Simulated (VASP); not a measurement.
## Potential calculation, with input and output: SrCd (part 1 of 2)

System: SrCd (P-1, 2 atoms in the cell).
Method: Kohn-Sham DFT of a periodic cell, optB86b-vdW, spin-orbit coupling, VASP PAW PBE potentials, recommended, release 54, no spin polarisation (VASP 6.6.1).

The structure derives from an entry of the Crystallography Open Database. It belongs to a series of runs on one base structure; here: cell strained at random at fixed volume.

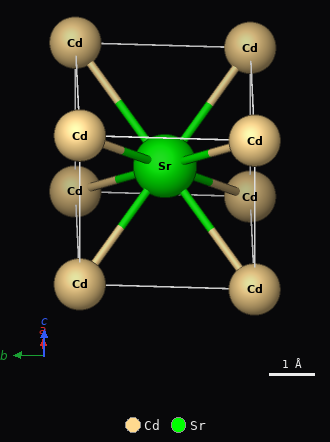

**Figure 1.** The structure as given in the input (ball-and-stick view of the cell of the calculation, seen at an oblique angle).

Results in brief:

```json
{"quantity": "outcome", "value": "converged"}
{"quantity": "space group (tolerance 0.01 Å)", "value": "P-1 (2)"}
{"quantity": "electrons treated", "value": "22"}
{"quantity": "free energy", "value": "2.0898 eV"}
{"quantity": "Fermi energy of the self-consistent step", "value": "2.190 eV"}
{"quantity": "gap on the k-point mesh", "value": "none (metallic)"}
{"quantity": "pressure", "value": "−0.17 GPa"}
{"quantity": "largest force (length of the vector)", "value": "under 0.001 eV/Å"}
{"quantity": "hardware", "value": "1 thread of Intel Xeon @ 2.90GHz (Ice Lake), 128 GiB of memory available, shared host"}
{"quantity": "wall time", "value": "5.6 min"}
{"quantity": "peak memory", "value": "0.63 GiB"}
```

INCAR:
```
PREC     = Accurate       # precision mode
ENCUT    = 520            # plane-wave cutoff, eV
EDIFF    = 1E-7           # SCF threshold, eV
ISMEAR   = -1             # smearing method
SIGMA    = 0.1            # smearing width, eV
LREAL    = F              # projectors in reciprocal space
LASPH    = T              # aspherical terms in the spheres
NELM     = 100            # most SCF steps
ALGO     = Normal         # electronic algorithm
ISIF     = 2              # what is computed and relaxed
LWAVE    = F              # write WAVECAR
LCHARG   = T              # write CHGCAR
MAGMOM   = 0 0 0 0 0 0    # initial moments
LORBIT   = 11             # projections on sites
LSORBIT  = T              # spin-orbit coupling
GGA_COMPAT= F            
GGA      = MK             # functional
LUSE_VDW = T            
AGGAC    = 0.0          
PARAM1   = 0.1234       
PARAM2   = 1.0          
LVHAR    = T
```

KPOINTS:
```
regular mesh
0
Gamma
  5 5 5
```

POSCAR:
```
SrCd
1.0
    4.0634640000     -0.0112980000     -0.0398570000
   -0.0112980000      3.9650240000      0.1045570000
   -0.0398570000      0.1045570000      3.9843790000
Cd Sr
1 1
Cartesian
    0.0000000000      0.0000000000      0.0000000000
    2.0061545000      2.0291415000      2.0245395000
```

Launch command:
```bash
cat potpaw_PBE.54/Cd/POTCAR potpaw_PBE.54/Sr_sv/POTCAR > POTCAR
mpirun -np 1 vasp_ncl > vasp.out
```

OSZICAR:
```
N       E                     dE             d eps       ncg     rms          rms(c)
DAV:   1     0.161166069296E+03    0.16117E+03   -0.10984E+04  3788   0.136E+03
DAV:   2     0.115727135482E+02   -0.14959E+03   -0.14539E+03  4140   0.351E+02
DAV:   3     0.228431198123E+01   -0.92884E+01   -0.92093E+01  5758   0.763E+01
DAV:   4     0.197141296646E+01   -0.31290E+00   -0.31135E+00  5162   0.975E+00
DAV:   5     0.196319777079E+01   -0.82152E-02   -0.82144E-02  5044   0.120E+00    0.248E+01
DAV:   6     0.209012687863E+01    0.12693E+00   -0.50898E-01  4326   0.654E+00    0.139E+01
DAV:   7     0.209128462723E+01    0.11577E-02   -0.27324E-02  4274   0.128E+00    0.760E+00
DAV:   8     0.209008532907E+01   -0.11993E-02   -0.70278E-03  5102   0.698E-01    0.734E-01
DAV:   9     0.208997792323E+01   -0.10741E-03   -0.17288E-03  4938   0.397E-01    0.129E-01
DAV:  10     0.208981871068E+01   -0.15921E-03   -0.40237E-04  5100   0.118E-01    0.361E-02
DAV:  11     0.208979766436E+01   -0.21046E-04   -0.29621E-05  4954   0.289E-02    0.212E-02
DAV:  12     0.208978400264E+01   -0.13662E-04   -0.10196E-05  3996   0.213E-02    0.104E-02
DAV:  13     0.208978216282E+01   -0.18398E-05   -0.19946E-06  4192   0.932E-03    0.362E-03
DAV:  14     0.208978222619E+01    0.63368E-07   -0.10060E-07  3536   0.165E-03
   1 F= 0.20897822E+01 E0= 0.21096887E+01  d E =-.398130E-01  mag=     0.0000    -0.0000     0.0000
```

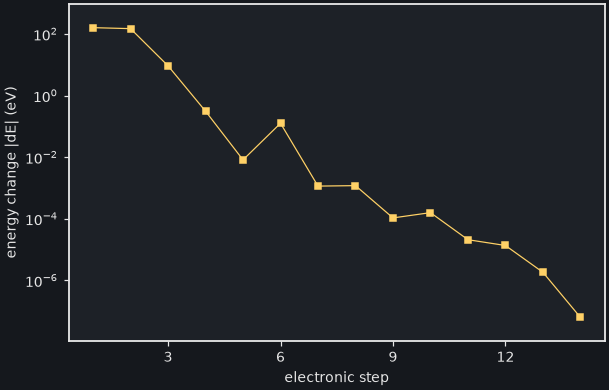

**Figure 2.** Convergence of the self-consistent field: energy change |dE| against the electronic step. It takes 14 electronic steps. The density is held fixed in the first few steps, and dE rises again when its update begins.

Parts of OUTCAR:
```
PREC = Accurate
   ENCUT = 520
   EDIFF = 1E-7
   ISMEAR = -1
   LREAL = F
   LASPH = T
   NELM = 100
   ISIF = 2
   LORBIT = 11
   LSORBIT = T
   GGA = MK

 ion  position               nearest neighbor table
   1  0.000  0.000  0.000-   2 3.39   2 3.39   2 3.43   2 3.43   2 3.50   2 3.50   2 3.56   2 3.56

   2  0.500  0.500  0.500-   1 3.39   1 3.39   1 3.43   1 3.43   1 3.50   1 3.50   1 3.56   1 3.56

  LATTYP: Found a triclinic cell.
 ALAT       =     3.9859499197
 B/A-ratio  =     0.9950999150
 C/A-ratio  =     1.0194998066
 COS(alpha) =     0.0058860774
 COS(beta)  =     0.0198760341
 COS(gamma) =     0.0526008170

  Lattice vectors:

 A1 = (  -0.0398570000,   0.1045570000,   3.9843790000)
 A2 = (  -0.0112980000,   3.9650240000,   0.1045570000)
 A3 = (  -4.0634640000,   0.0112980000,   0.0398570000)

Analysis of symmetry for initial positions (statically):
=====================================================================
 Subroutine PRICEL returns:
 Original cell was already a primitive cell.

 Routine SETGRP: Setting up the symmetry group for a
 triclinic supercell.

 Subroutine GETGRP returns: Found  2 space group operations
 (whereof  2 operations were pure point group operations)
 out of a pool of  2 trial point group operations.

The static configuration has the point symmetry S_2 .

Analysis of symmetry for dynamics (positions and initial velocities):
=====================================================================
 Subroutine PRICEL returns:
 Original cell was already a primitive cell.

 Routine SETGRP: Setting up the symmetry group for a
 triclinic supercell.

 Subroutine GETGRP returns: Found  2 space group operations
 (whereof  2 operations were pure point group operations)
 out of a pool of  2 trial point group operations.

The dynamic configuration has the point symmetry S_2 .

Analysis of structural, dynamic, and magnetic symmetry:
=====================================================================
 Subroutine PRICEL returns:
 Original cell was already a primitive cell.

 Routine SETGRP: Setting up the symmetry group for a
 triclinic supercell.

 Subroutine GETGRP returns: Found  2 space group operations
 (whereof  2 operations were pure point group operations)
 out of a pool of  2 trial point group operations.

The overall configuration has the point symmetry S_2 .

 Subroutine INISYM returns: Found  2 space group operations
 (whereof  2 operations are pure point group operations),
 and found     1 'primitive' translations

----------------------------------------------------------------------------------------

                                     Primitive cell

  volume of cell :      64.1441

  direct lattice vectors                    reciprocal lattice vectors
     4.063464000 -0.011298000 -0.039857000     0.246121205  0.000636819  0.002445317
    -0.011298000  3.965024000  0.104557000     0.000636819  0.252381575 -0.006616559
    -0.039857000  0.104557000  3.984379000     0.002445317 -0.006616559  0.251178231

  length of vectors
     4.063675172  3.966418426  3.985949920     0.246134177  0.252469095  0.251277262

  position of ions in fractional coordinates (direct lattice)
     0.000000000  0.000000000  0.000000000
     0.500000000  0.500000000  0.500000000

  ion indices of the primitive-cell ions
   primitive index   ion index
                 1           1
                 2           2

----------------------------------------------------------------------------------------

 KPOINTS: regular mesh

Automatic generation of k-mesh.
 Grid dimensions read from file:
 generate k-points for:    5    5    5

 Generating k-lattice:

  Cartesian coordinates                     Fractional coordinates (reciprocal lattice)
     0.049224241  0.000127364  0.000489063     0.200000000  0.000000000  0.000000000
     0.000127364  0.050476315 -0.001323312    -0.000000000  0.200000000  0.000000000
     0.000489063 -0.001323312  0.050235646     0.000000000  0.000000000  0.200000000

  Length of vectors
     0.049226835  0.050493819  0.050255452

  Shift w.r.t. Gamma in fractional coordinates (k-lattice)
     0.000000000  0.000000000  0.000000000

 Subroutine IBZKPT returns following result:
 ===========================================

 Found     63 irreducible k-points:

 Following reciprocal coordinates:
            Coordinates               Weight
  0.000000  0.000000  0.000000      1.000000
  0.200000  0.000000  0.000000      2.000000
  0.400000  0.000000  0.000000      2.000000
  0.000000  0.200000  0.000000      2.000000
  0.200000  0.200000  0.000000      2.000000
  0.400000  0.200000  0.000000      2.000000
 -0.400000  0.200000 -0.000000      2.000000
 -0.200000  0.200000 -0.000000      2.000000
  0.000000  0.400000 -0.000000      2.000000
  0.200000  0.400000 -0.000000      2.000000
  0.400000  0.400000  0.000000      2.000000
 -0.400000  0.400000  0.000000      2.000000
 -0.200000  0.400000 -0.000000      2.000000
  0.000000  0.000000  0.200000      2.000000
  0.200000  0.000000  0.200000      2.000000
  0.400000  0.000000  0.200000      2.000000
 -0.400000 -0.000000  0.200000      2.000000
 -0.200000  0.000000  0.200000      2.000000
  0.000000  0.200000  0.200000      2.000000
  0.200000  0.200000  0.200000      2.000000
  0.400000  0.200000  0.200000      2.000000
 -0.400000  0.200000  0.200000      2.000000
 -0.200000  0.200000  0.200000      2.000000
  0.000000  0.400000  0.200000      2.000000
 [... further k-points ...]
   k-points           NKPTS =     63   k-points in BZ     NKDIM =     63   number of bands    NBANDS=     30
   number of dos      NEDOS =    301   number of ions     NIONS =      2
   total plane-waves  NPLWV =  27000
   dimension x,y,z NGX =    30 NGY =   30 NGZ =   30
   dimension x,y,z NGXF=    60 NGYF=   60 NGZF=   60
   ions per type =               1   1
   NGX,Y,Z   is equivalent  to a cutoff of  12.27, 12.57, 12.51 a.u.
   NGXF,Y,Z  is equivalent  to a cutoff of  24.55, 25.15, 25.02 a.u.
 SYSTEM =  unknown system
   PREC   = accura    normal or accurate (medium, high low for compatibility)
   ISTART =      0    job   : 0-new  1-cont  2-samecut
   ICHARG =      2    charge: 1-file 2-atom 10-const
   ISPIN  =      1    spin polarized calculation?
   LNONCOLLINEAR =      T non collinear calculations
   LSORBIT =      T    spin-orbit coupling
   LASPH  =      T    aspherical Exc in radial PAW
   ENCUT  =  520.0 eV  38.22 Ry    6.18 a.u.   7.56  7.37  7.41*2*pi/ulx,y,z
   NELM   =    100;   NELMIN=  2; NELMDL= -5     # of ELM steps
   EDIFF  = 0.1E-06   stopping-criterion for ELM
   LREAL  =      F    real-space projection
   EDIFFG = 0.1E-05   stopping-criterion for IOM
   NSW    =      0    number of steps for IOM
   IBRION =     -1    ionic relax: 0-MD 1-quasi-New 2-CG
   NFREE  =      0    steps in history (QN), initial steepest desc. (CG)
   ISIF   =      2    stress and relaxation
   ISYM   =      2    0-nonsym 1-usesym 2-fastsym
   POTIM  = 0.5000    time-step for ionic-motion
   TEBEG  =    0.0;   TEEND  =   0.0 temperature during run
   PSTRESS=    0.0 pullay stress
   NELECT =      22.0000    total number of electrons
   NUPDOWN=      -1.0000    fix difference up-down
   EMIN   =  10.00;   EMAX   =-10.00  energy-range for DOS
   EFERMI =   0.00;   METHOD = LEGACY
   ISMEAR =    -1;   SIGMA  =   0.10  broadening in eV -4-tet -1-fermi 0-gaus
   EFERMI_NEDOS =   21; number of points for ismear=-14 and -15
   IALGO  =     38    algorithm
   IMIX   =      4    mixing-type and parameters
     AMIX     =   0.40;   BMIX     =  1.00
     AMIX_MAG =   1.60;   BMIX_MAG =  1.00
  volume/ion in A,a.u.               =      32.07       216.43
  Fermi-wavevector in a.u.,A,eV,Ry     =   1.145944  2.165520 17.867008  1.313188
  Thomas-Fermi vector in A             =   2.282631
   LORBIT       =     11    0 simple, 1 ext, 2 COOP (PROOUT), +10 PAW based schemes
   GGA     = MK    functional components
   LHFCALC =     F    Hartree Fock is set to
   AEXX    =    0.0000 exact exchange contribution
   IVDW_NL    =     1    kernel type
   BPARAM     = 6.3000
   IVDW    =     0    specifies the selected vdW correction
   LEPSILON=     F    determine dielectric tensor
   LRPA    =     F    only Hartree local field effects (RPA)
  energy-cutoff  :      520.00
  volume of cell :       64.14
 maximum number of plane-waves:      3486
 NGX is ok and might be reduce to    30
   NGX = 15   NGY = 15   NGZ = 15

 number of electron      22.0000003 magnetization      -0.0000010     -0.0000005     -0.0000001

 number of electron      22.0000003 magnetization      -0.0000001      0.0000000     -0.0000004

 number of electron      22.0000003 magnetization       0.0000001      0.0000001      0.0000003

 Free energy of the ion-electron system (eV)
  ---------------------------------------------------
  ext. energy  EPLUGINS =         0.00000000
  ---------------------------------------------------
  free energy    TOTEN  =         2.08978223 eV

  energy without entropy =        2.12959522  energy(sigma->0) =        2.10968872

 E-fermi :   2.1897     XC(G=0):  -9.2054     alpha+bet : -7.5535

 val. band max:        2.1849828529   @ k =  -0.0000  -0.4000   0.4000
 cond. band min:       2.2218595520   @ k =   0.4000  -0.0000   0.4000
 fundamental gap:      0.0368766992
 Fermi energy:         2.1896602713
```
